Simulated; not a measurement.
# Si on the Al site in AlAs: how the atoms around it move

Si on the Al site in AlAs, a crystal with space group F4̄3m: charge state +1, in a supercell of 54 atoms. The atoms were relaxed with r²SCAN.

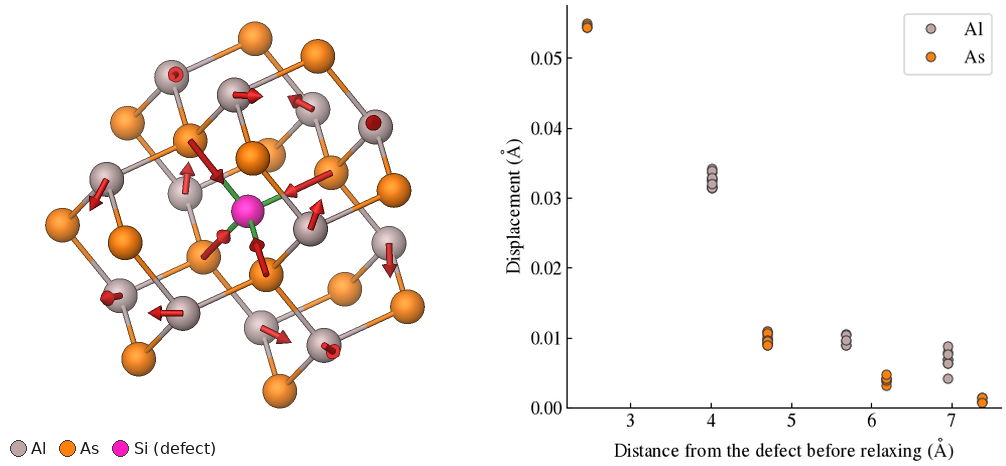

Left: the surroundings of the defect before relaxing, with arrows 27 times as long as the displacements. Right: how far each other atom moves.

The nearest neighbours of the Si atom are four As. Their distance from it shrinks from 2.46 to 2.40 Å on average. The largest displacement of another atom is 0.05 Å; beyond 6.0 Å, half the shortest distance between a defect and its periodic image, no atom moves by more than 0.01 Å.

Cost of the run (relaxation of atoms, r2SCAN, Al26SiAs27, 54 atoms, charge +1, k-mesh 2×2×2, cutoff 500 eV): 7.9 min of wall time on 4 threads of Arm Neoverse V1, shared host.
